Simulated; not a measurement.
**From PBE to G0W0: Diamond (Fd-3m, 2 atoms a cell)**

Aim: the quasiparticle gap of Diamond (Fd-3m, 2 atoms a cell), starting from PBE.

Main program and level: unnamed code; PBE, then G0W0 on it, plane waves, PAW.

**The experiments to reproduce.**

- Gap 5.5 eV: band gap, experimental literature value; bulk crystal (quoted in “Fermi level pinning by defects can explain the large reported carbon 1s binding energy variations in diamond”, 2019, arxiv:1902.02958).

- Gap 5.47 eV: experimental band gap used as input; bulk crystal (quoted in “Enhanced Electron Emission Performance and Air‐Surface Stability in ScO‐Terminated Diamond for Thermionic Energy Converters”, 2024, pmc:11600692).

## (1) Set-up

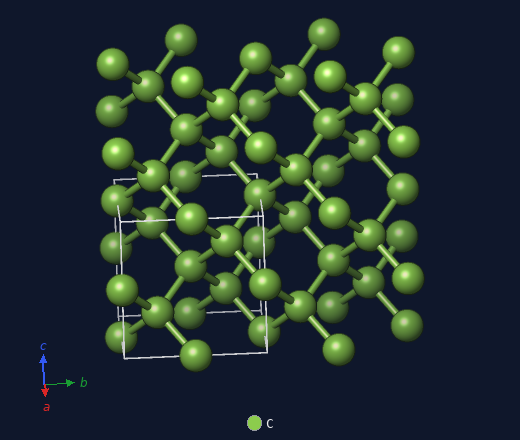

Start, viewed slightly off an axis; carbon green. 1×2×2 cells are drawn. This picture shows the conventional cell, with its axes. Some periodic images of atoms are drawn too.

Coordinates:

```cif
data_structure
_symmetry_space_group_name_H-M 'P 1'
_symmetry_Int_Tables_number 1
_cell_length_a 2.5221
_cell_length_b 2.5221
_cell_length_c 2.5221
_cell_angle_alpha 60.000
_cell_angle_beta 60.000
_cell_angle_gamma 60.000
_cell_volume 11.34
loop_
_atom_site_label
_atom_site_type_symbol
_atom_site_fract_x
_atom_site_fract_y
_atom_site_fract_z
_atom_site_occupancy
C1 C 0.00000 0.00000 0.00000 1
C2 C 0.25000 0.25000 0.25000 1
```

The cell and positions come from the Crystallography Open Database and are kept as given unless a step says otherwise.

## (2) The PBE band structure

Levels along a band path and on the mesh show where this functional puts the band edges.

This step: DFT, PBE, plane waves, PAW; PAW set soft_1.

Input file input.yaml:

```yaml
crystal:
  lattice:
    - [0.0, 1.78337, 1.78337]
    - [1.78337, 0.0, 1.78337]
    - [1.78337, 1.78337, 0.0]
  atoms:
    - { symbol: C, position: [0.0, 0.0, 0.0] }
    - { symbol: C, position: [0.25, 0.25, 0.25] }
kpoints:
  mp_grid: { grid: [12, 12, 12] }
  band_path:
    path:
      - [[0.0, 0.0, 0.0], [0.5, 0.0, 0.5], [0.625, 0.25, 0.625]]
      - [[0.375, 0.375, 0.75], [0.0, 0.0, 0.0], [0.5, 0.5, 0.5], [0.5, 0.25, 0.75], [0.5, 0.0, 0.5]]
    npoints: 10
hamiltonian:
  xc: pbe
  pseudopotentials: { kind: paw, paw: { folder: soft_1 } }
scf:
  occupations: { method: fermi_dirac, width: 0.02 }
  n_extra_bands: 4
output:
  eigenvalues: true
  forces: true
  stress: true
  write_density: true
  write_potential: true
  elf: true
  volumetric_format: npy
```

Command:

```console
$ dft run input.yaml --threads 3 --pin off --max-ram 92160MiB --backend cuda --events-out ev --progress --plain --runs-dir out --devices 1 --max-vram 13GiB
```

Numbers of over 12 decimals in the logs are rounded to 6 here.

Output:

```text
scf.n_extra_bands = 4 over 4 filled bands (N_el = 8.0): the run solves 8 bands
GPUs: using 1 of 1 available (devices: 1).
Engine: dft, x86_64-unknown-linux-gnu
Pseudopotentials: kind: paw
Pseudopotential: C, paw, valence charge 4, recommended cutoff 420 eV (normal), soft_1/C.paw
Functional definition: PBE
  parameter kappa = 0.804
  parameter beta = 0.066725
  exchange = pbe_x(kappa = kappa, mu = beta*pi^2/3)
  correlation = pbe_c(beta = beta)
device memory: the entry about to start is reckoned to put 1.2 GiB on a device that reports 49.4 GiB free (of which the cap on the GPU budget leaves the run 13.0 GiB)
GPU FFT provider: cuFFT
GPU libraries: cuBLAS 13.8.2, cuFFT 12.4.0, cuSOLVER 12.3.4
Crystal: 2 atoms, lattice volume = 11.344 Å³
Basis set: ecut = 420 eV, 229 PW (Γ), exchange–correlation on 36×36×36 points (8 copies of the dense FFT grid, shifted against one another)
Bands: 8, of which v1, the nominal top of the filled ones, is band 4 counted from 1 (3 counted from 0)
Symmetry: 48 space group operations
Space group: Fd-3m (ITA 227), of the structure as read, at distance tolerance 2.2e-5 Å
k-points: 72 of 1728
Non-local potential: C, projectors of the file, l = 0: 2, l = 1: 2, l = 2: 1
PAW form: soft (Blöchl's): semilocal exchange-correlation on the pseudo side does not see the compensation charge
PAW one-centre angular grid: C, 110 points (default); XC on 64 Gauss nodes
Initial density: superposition of atomic densities (chi_scale 0.1, normalization cell)
Initial wavefunctions: pseudopotential atomic-orbital guess
GPU buffer pool allocated for 5832 grid points (all kernels)
GPU transforms: local potential and band sums: pruned to the plane-wave sphere, on 18×18×18
Functional: x = pbe(κ = 0.804, μ = 0.219515), c = pbe(β = 0.066725)
SCF iter   1: F=—  HF=-502.168165 eV  |F-HF|=—  |Δ(HF+E_count)|=         —  Δρ=1.39e-1  dr2=1.54e0  ethr=3.10e-3  ⟨swp⟩=4.5  Hψ=3839  notcnv=0
preconditioner: auto → none  [insulator: Δε(μ)=4.800 eV  Ē_g=19.616 eV  σ=0.020 eV  W_gap=1.00  n_scr=0 (ndim 8)  ℏωp=31.2 eV  f_vac=0.000  D(μ)=0.00/eV (n_scr^D=0)  ε∞_Penn≈3.5]
SCF iter   2: F=—  HF=-501.688410 eV  |F-HF|=—  |Δ(HF+E_count)|=   4.80e-1  Δρ=6.02e-2  dr2=2.76e-1  ethr=3.10e-3  ⟨swp⟩=2.9  Hψ=1676  notcnv=0
SCF iter   3: F=—  HF=-501.613928 eV  |F-HF|=—  |Δ(HF+E_count)|=   7.45e-2  Δρ=3.97e-3  dr2=6.65e-4  ethr=3.10e-3  ⟨swp⟩=3.0  Hψ=1152  notcnv=0
SCF iter   4: F=—  HF=-501.614534 eV  |F-HF|=—  |Δ(HF+E_count)|=   6.05e-4  Δρ=3.26e-4  dr2=3.86e-6  ethr=8.31e-6  ⟨swp⟩=2.3  Hψ=1127  notcnv=0
SCF iter   5: F=—  HF=-501.614533 eV  |F-HF|=—  |Δ(HF+E_count)|=   9.93e-7  Δρ=2.68e-5  dr2=2.59e-8  ethr=4.82e-8  ⟨swp⟩=2.2  Hψ=809  notcnv=0
SCF iter   6: F=-501.614533 eV  HF=-501.614533 eV  |F-HF|=9.72e-12  |Δ(HF+E_count)|=   5.84e-8  Δρ=8.34e-7  dr2=3.68e-11  ethr=3.24e-10  ⟨swp⟩=4.8  Hψ=2694  notcnv=0
SCF 1 converged in 6 iterations: F = -501.614533 eV  dr2 = 3.68e-11
  greatest PAW one-centre occupation: 0.646 electrons in one spin orbital (limit 2), on the C atom at site 1 (counted from 0), in its partial waves of l = 0
device memory: the entry about to start is reckoned to put 0.5 GiB on a device that reports 51.1 GiB free (of which the cap on the GPU budget leaves the run 13.0 GiB)
NSCF: frozen V_eff on 62 k-points, pencils in batches of 32, up to order 40
SCF converged after 6 iterations
Free energy (F): -501.614533 eV
Harris-Foulkes:  -501.614533 eV  (|F-HF|=9.72e-12)
Internal energy: -501.614533 eV  (E = F + TS)
E sigma→0 (E₀):  -501.614533 eV
Fermi energy:    15.420066 eV
--- Per-component energies (eV) ---
  E_band       = 34.934780
  E_kinetic    = 179.777727
  E_local      = -110.384971  (includes V_loc(G=0)·N_el)
  E_nonlocal   = 45.825680
  E_hartree    = 26.463282
  E_xc         = -95.425949
  E_vxc        = -117.854528  (∫ρ·V_xc dr)
  E_paw        = -199.908982  (= ΣΔE_a)
  E_vpaw       = -15.355682  (= ΣTr[D̂ρ^β])
  E_aug_tail   = 0.000043  (compensation charges beyond the density's cutoff)
  E_ewald      = -347.961363
  E_smearing   = -0.000000  (= −TS)
  E_closure    = 0.000000  (closes the sum)
  Σ components = -501.614533   (vs F -501.614533, Δ=0.00e0)
--- Forces (eV/Å), atoms counted from 1 ---
  atom   1  C     -0.00000000    -0.00000000    -0.00000000
  atom   2  C     -0.00000000    -0.00000000     0.00000000
  max |Σ_I F_I| component: 1.85e-16 eV/Å
--- Stress (GPa, compression-positive) ---
        1.793653       0.000000       0.000000
       -0.000000       1.793653       0.000000
       -0.000000       0.000000       1.793653
  P = ⅓ Tr σ = 1.7937 GPa (17.937 kbar)
--- Band table (eV; the first three rows and the last of 72) ---
  k-point 0: bands = ["-8.1404", "13.3471", "13.3471", "13.3471", "18.9394", "18.9394", "18.9394", "26.5974"]
  k-point 1: bands = ["-7.9480", "12.1206", "13.0238", "13.0238", "19.3615", "19.3615", "19.6521", "26.7646"]
  k-point 2: bands = ["-7.3733", "9.5897", "12.3217", "12.3217", "20.2790", "20.2790", "20.7346", "27.2470"]
  k-point 71: bands = ["1.3675", "1.3675", "5.0184", "5.0184", "23.9674", "23.9674", "25.6376", "25.6376"]
```

It took 12 s on 1 × NVIDIA H100 80GB HBM3 (shared by 6 runs) with 3 threads of AMD EPYC 7R13 (Zen 3), shared host; peak memory 0.88 GiB; 4.8 s of CPU time.

Reading the cycles: dr2 is the Hartree energy of the density residual (eV), the measure of convergence; HF is the Harris–Foulkes estimate of the energy, which meets the free energy F at convergence.

This step gave:

```yaml
pressure: 1.794 GPa
filled_bands: 4
gap: 4.141 eV
valence_top_at: Γ
conduction_bottom_at: k = (0.350, 0.000, 0.350)
least_direct_gap: 5.592 eV
```

Over mesh and path the gap is 4.141 eV, from k = Γ to k = (0.350, 0.000, 0.350). The least direct gap found is 5.592 eV, at k = Γ. On the 12×12×12 mesh alone the same run gives 4.160 eV, so that mesh misses an edge of PBE: 4.160 − 4.141 = +0.019 eV.

The electronic bands at the labelled points (eV, zero at the top of the highest nominally filled band; v1 is the highest filled band, c1 the lowest empty one):

```
    point      v4      v3     v2     v1     c1     c2     c3     c4
        Γ  -21.49    0.00   0.00   0.00   5.59   5.59   5.59  13.25
        X  -12.77  -12.77  -6.31  -6.31   4.77   4.77  16.78  16.78
        U  -12.98  -11.74  -9.32  -5.37   5.68  10.73  14.35  15.59
jump to K  -12.98  -11.74  -9.32  -5.37   5.68  10.73  14.35  15.59
        Γ  -21.49    0.00   0.00   0.00   5.59   5.59   5.59  13.25
        L  -15.71  -13.38  -2.81  -2.81   8.47   8.47   8.82  15.66
        W  -11.98  -11.98  -8.33  -8.33  10.62  10.62  12.29  12.29
        X  -12.77  -12.77  -6.31  -6.31   4.77   4.77  16.78  16.78
```

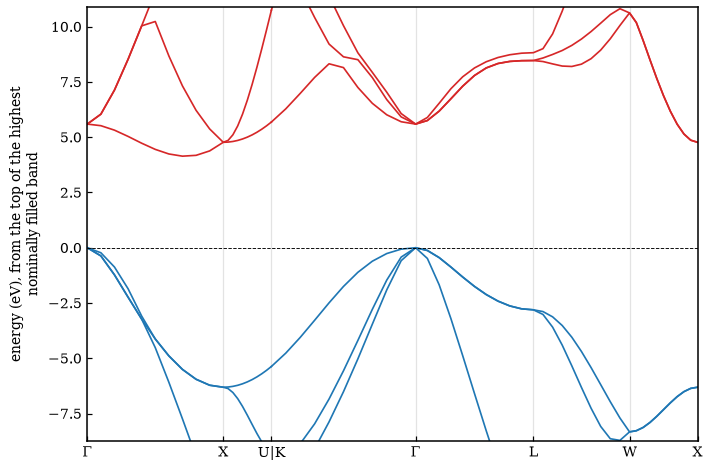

Electronic bands along the path; lines of filled and empty bands in two colours.

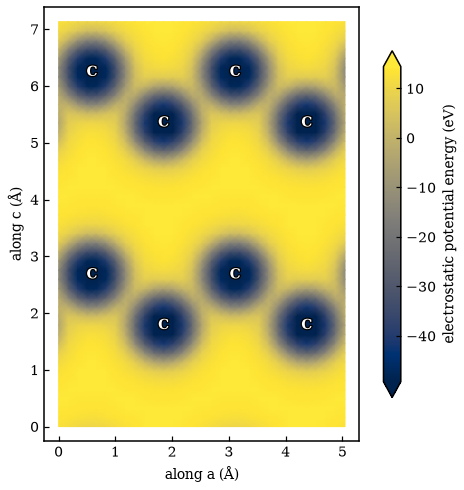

Electrostatic potential energy in the ac plane of a cell with a along [110], b along [-110] and c along [001] of the cube at fractional y = 0.000, with atoms of C within 0.2 Å of it. With pseudopotentials it is smooth inside the atoms' cores, unlike the true potential. The map starts off the cell's origin, so that atoms lie inside it.

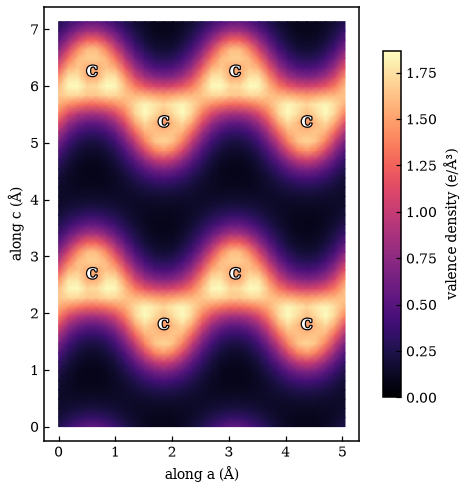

Valence density in the ac plane of a cell with a along [110], b along [-110] and c along [001] of the cube at fractional y = 0.000, with atoms of C within 0.2 Å of it. It is the smooth field of the valence electrons, not physical close to the nuclei. The map starts off the cell's origin, so that atoms lie inside it.

## (3) The quasiparticle correction

G0W0 replaces the xc potential by a self-energy built once from the orbitals of the start. Levels are corrected in the window of bands that the input names, at points of the mesh.

This step: G0W0 on PBE, plane waves, PAW; PAW set soft_1.

input.yaml, the sections that differ from step 2:

```yaml
kpoints:
  mp_grid: { grid: [8, 8, 8] }
scf:
  occupations: { method: fixed }
gw:
  n_empty_bands: 72
  ecut_chi: 200.0
  qp_bands: [v2, c2]
  qp_kpoints: band_edges
  screening: { model: contour_deformation }
# crystal, hamiltonian: as in step 2
# output: removed
```

Output:

```text
GPUs: using 1 of 1 available (devices: 1).
[...]
GPU FFT provider: cuFFT
GPU libraries: cuBLAS 13.8.2, cuFFT 12.4.0, cuSOLVER 12.3.4
Crystal: 2 atoms, lattice volume = 11.344 Å³
Basis set: ecut = 420 eV, 229 PW (Γ)
Bands: 8, of which v1, the nominal top of the filled ones, is band 4 counted from 1 (3 counted from 0)
Symmetry: 48 space group operations
[...]
k-points: 29 of 512
[...]
GPU buffer pool allocated for 5832 grid points (all kernels)
[...]
SCF iter   1: F=—  HF=-502.167542 eV  |F-HF|=—  |Δ(HF+E_count)|=         —  Δρ=1.39e-1  dr2=1.54e0  ethr=3.10e-3  ⟨swp⟩=4.0  Hψ=1373  notcnv=0  defer=47
[...]
SCF iter   5: F=-501.613649 eV  HF=-501.613649 eV  |F-HF|=6.66e-8  |Δ(HF+E_count)|=   2.09e-6  Δρ=3.58e-5  dr2=3.50e-8  ethr=1.25e-9  ⟨swp⟩=5.0  Hψ=1115  notcnv=0
SCF 1 converged in 5 iterations: F = -501.613649 eV  dr2 = 3.50e-8
[...]
NSCF: frozen V_eff on 29 k-points, pencils in batches of 32, up to order 32
the band table was solved once the SCF had ended and its energy, with any forces and stress, was formed, with the checks that follow a solve (1701 applications of the Hamiltonian). They found nothing against the state; the energy, forces and stress were not computed again (output.eigenvalues in the input reference)
[...]
G₀W₀ screening: q 1/29
[... further progress lines ...]
SCF converged after 5 iterations
Free energy (F): -501.613649 eV
[...]
Internal energy: -501.613649 eV  (E = F + TS)
E sigma→0 (E₀):  -501.613649 eV
Fermi energy:    13.347481 eV
[...]
--- Band table (eV; the first three rows and the last of 29) ---
[...]
--- G₀W₀: contour deformation, 6 samples at zero and on the imaginary axis and 2 off it, 512 q-points, 72 empty bands' worth ---
  eigenvalues of the whole cell's RPA ε∞ on this k-mesh (on a slab, of 1 + 4πα/V) = 5.6083, 5.6083, 5.6083; static W/v taken at q = 0 is 0.178307
  bands read: the sum over 76 bands ends inside a degenerate multiplet in 1 slot, whose members it reads at an even weight; the widest, k=1: bands 76 to 77 (counted from 1) at 1/2 each
  gw.qp_kpoints: band_edges: 12 of 29 stored k-points solved, in 1 pass; an edge of the gap read off the rows below is read off those points alone
    valence top: of the k-points left out ik 11 came nearest to being solved in a further pass, in band 4 (counted from 1, as in the quasiparticle table): it holds the edge there only if its correction is more favourable than any solved in that band by at least 0.760 eV; those differ by 0.451 eV
    conduction bottom: of the k-points left out ik 18 came nearest to being solved in a further pass, in band 5 (counted from 1, as in the quasiparticle table): it holds the edge there only if its correction is more favourable than any solved in that band by at least 0.790 eV; those differ by 0.566 eV
    ik  band        ε_KS         Σx   Σc(E_QP)       V_xc       Z   E_QP_lin       E_QP  E_QP is
     0     3     13.3475   -20.0923     1.5530   -17.7677  0.8276    12.5738    12.5758  root
     0     4     13.3475   -20.0923     1.5530   -17.7677  0.8276    12.5738    12.5758  root
     0     5     18.9397   -10.2647    -5.1483   -16.3866  0.8280    19.9174    19.9133  root
     0     6     18.9397   -10.2647    -5.1483   -16.3866  0.8280    19.9174    19.9133  root
     1     3     12.6943   -20.0846     1.7191   -17.5688  0.8260    11.8952    11.8976  root
     1     4     12.6943   -20.0846     1.7191   -17.5688  0.8260    11.8952    11.8976  root
     1     5     19.7965   -10.1919    -5.3972   -16.5994  0.8248    20.8116    20.8068  root
     1     6     19.7965   -10.1919    -5.3972   -16.5994  0.8248    20.8116    20.8068  root
     2     3     11.5977   -20.3638     2.1108   -17.3785  0.8224    10.7200    10.7233  root
     2     4     11.5977   -20.3638     2.1108   -17.3785  0.8224    10.7200    10.7233  root
     2     5     21.1373    -9.6935    -5.8530   -16.6211  0.8201    22.2183    22.2119  root
     2     6     21.1373    -9.6935    -5.8530   -16.6211  0.8201    22.2183    22.2119  root
     3     3     10.8130   -20.6651     2.4189   -17.3064  0.8194     9.8691     9.8732  root
     3     4     10.8130   -20.6651     2.4189   -17.3064  0.8194     9.8691     9.8732  root
     3     5     21.7376    -9.1416    -6.0025   -16.2105  0.8207    22.8105    22.8040  root
     3     6     21.7376    -9.1416    -6.0025   -16.2105  0.8207    22.8105    22.8040  root
     4     3     10.5396   -20.7814     2.5276   -17.2908  0.8183     9.5721     9.5766  root
     4     4     10.5396   -20.7814     2.5276   -17.2908  0.8183     9.5721     9.5766  root
     4     5     21.8142    -8.9302    -5.9940   -15.9712  0.8222    22.8674    22.8611  root
     4     6     21.8142    -8.9302    -5.9940   -15.9712  0.8222    22.8674    22.8611  root
     5     3     11.6214   -20.0379     1.9836   -17.2060  0.8233    10.7702    10.7731  root
     5     4     12.0201   -20.8174     2.0645   -17.8415  0.8224    11.1052    11.1086  root
     5     5     18.5302   -10.1914    -5.0653   -16.1300  0.8306    19.4067    19.4035  root
     5     6     21.1511   -10.1817    -5.7488   -16.9960  0.8191    22.2228    22.2166  root
    12     3      9.2209   -20.6013     2.8087   -16.7721  0.8138     8.1946     8.2003  root
    12     4      9.2209   -20.6013     2.8087   -16.7721  0.8138     8.1946     8.2003  root
    12     5     17.7955    -9.9929    -4.9398   -15.6261  0.8352    18.4909    18.4890  root
    12     6     23.5792    -7.8631    -6.2169   -14.7724  0.8217    24.2748    24.2716  root
    17     3      7.5991   -21.0518     3.3677   -16.5581  0.8056     6.4648     6.4731  root
    17     4      7.5991   -21.0518     3.3677   -16.5581  0.8056     6.4648     6.4731  root
    17     5     17.4882    -9.6140    -4.9161   -15.0901  0.8391    18.0493    18.0481  root
    17     6     20.0807    -8.1657    -5.4337   -14.1500  0.8387    20.6327    20.6313  root
    20     3      7.0380   -21.2082     3.5574   -16.4927  0.8027     5.8704     5.8799  root
    20     4      7.0380   -21.2082     3.5574   -16.4927  0.8027     5.8704     5.8799  root
    20     5     18.1156    -8.9788    -5.0587   -14.5463  0.8411    18.6254    18.6243  root
    20     6     18.1156    -8.9788    -5.0587   -14.5463  0.8411    18.6254    18.6243  root
    23     3      7.0285   -21.6854     3.6738   -16.8037  0.7995     5.8095     5.8206  root
    23     4      8.6539   -20.6934     3.0089   -16.6128  0.8116     7.5753     7.5821  root
    23     5     21.6499    -8.3710    -5.8065   -15.0166  0.8282    22.4929    22.4890  root
    23     6     22.7863    -9.5673    -6.3105   -16.8247  0.8137    23.7392    23.7331  root
    27     3      6.0256   -20.9987     3.7923   -16.0064  0.7968     4.8136     4.8256  root
    27     4      6.0256   -20.9987     3.7923   -16.0064  0.7968     4.8136     4.8256  root
    27     5     20.2221    -8.8447    -5.5176   -15.0264  0.8329    20.8883    20.8862  root
    27     6     20.2221    -8.8447    -5.5176   -15.0264  0.8329    20.8883    20.8862  root
    28     3      5.0186   -20.7255     4.0533   -15.4497  0.7895     3.7813     3.7962  root
    28     4      5.0186   -20.7255     4.0533   -15.4497  0.7895     3.7813     3.7962  root
    28     5     23.9675    -7.7279    -6.3137   -14.8953  0.8180    24.8265    24.8213  root
    28     6     23.9675    -7.7279    -6.3137   -14.8953  0.8180    24.8265    24.8213  root
```

The job ended after 17 s (1 × NVIDIA H100 80GB HBM3 (shared by 6 runs) with 3 threads; peak memory 0.96 GiB; 13 s of CPU time).

Numbers from this step:

```yaml
bands_summed: 76
rpa_eps_infinity_on_this_mesh_eigenvalues: 5.608, 5.608, 5.608
plane_waves_in_the_screening_matrix: 65
q_points_in_the_mesh: 512
g0w0_gap_over_the_corrected_points: 5.472 eV
k_of_the_valence_top: 0, 0, 0
k_of_the_conduction_bottom: 0, 0.375, 0.375
starting_gap_on_the_mesh: 4.141 eV
z_at_the_valence_top: 0.8276
z_at_the_conduction_bottom: 0.8391
least_direct_g0w0_gap_over_the_corrected_points: 7.338 eV
```

Over 12 of 29 irreducible mesh points the G0W0 gap is 5.472 eV, from k = Γ to k = (0.000, 0.375, 0.375). The PBE gap of this run on the mesh is 4.141 eV. The two states that bound the G0W0 gap lie that far apart at the start, so the correction of the gap is 5.472 − 4.141 = +1.331 eV. The start of this run differs from the step before in mesh (12×12×12 and 8×8×8).

[end of part 1 of 2]

[Paths, hosts, dates, memory and timing lines, banners, echoed tables and standing remarks are left out of the program output.]

[Logs are printed without paths, hosts, clocks, repeated set-up lines and the standing remarks that a program may print on its own settings, such as how far it seeks lower states.]

[Runs of the session that timed out or met a known fault of the program may be left out.]

[Cells called generated may have been cut or substituted from an entry of the Crystallography Open Database or the Materials Project.]

[Hosts, paths, dates, database ids (printed as entryN), source tags and the programs' standing remarks are cut or masked in the printed files.]

[Where an RPA ε∞ is given, it is that of the G0W0 mesh and is not shown converged in it. Names of k-points follow the symmetry that the program found, which can be lower than the space group named. Band edges on a path are those of the sampled points; other points can move an edge, and change direct to indirect where valleys lie close.]

[Hybrid gaps are those of their k-mesh and are not shown converged in it.]
